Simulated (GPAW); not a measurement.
# SrCl₂: electron bands

SrCl₂, cubic, space group Fm3̄m (No. 225); a = 6.977 Å. The plot shows bands computed with PBEsol in GPAW (a plane-wave cutoff of 420 eV and 6 × 6 × 6 k-points). Zero is the top of the valence band.

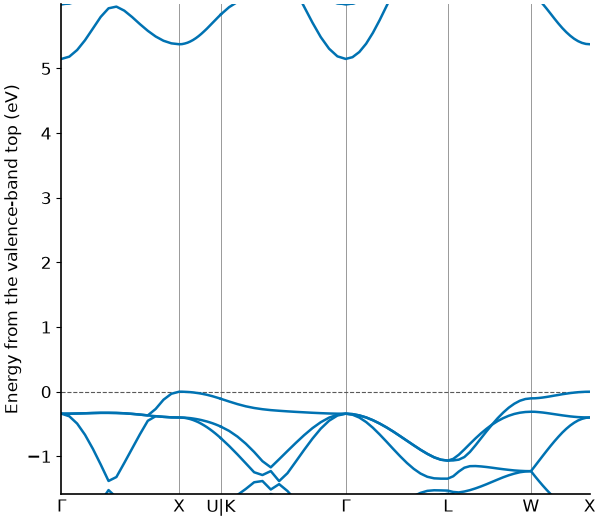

Along this path the valence-band top lies at X and the conduction-band bottom at Γ. That makes an indirect gap of 5.15 eV. Vertical transitions start at 5.38 eV, at X. PBEsol as a rule gives too small a gap, so the measured one is probably larger.

| point | highest filled (eV) | lowest empty (eV) | difference (eV) |
| --- | --- | --- | --- |
| Γ | −0.34 | 5.15 | 5.49 |
| X | 0.00 | 5.38 | 5.38 |
| U | −0.11 | 5.84 | 5.95 |
| K | −0.11 | 5.84 | 5.95 |
| L | −1.07 | 6.63 | 7.70 |
| W | −0.10 | 6.12 | 6.22 |

Some of these levels lie outside the frame of the plot.

The run (GPAW, SCF and bands, PBEsol, SrCl2, 3 atoms, k-mesh 6×6×6, cutoff 420 eV, dense mesh 10×10×10) took 31 s on 4 MPI ranks of Arm Neoverse V2, shared host.
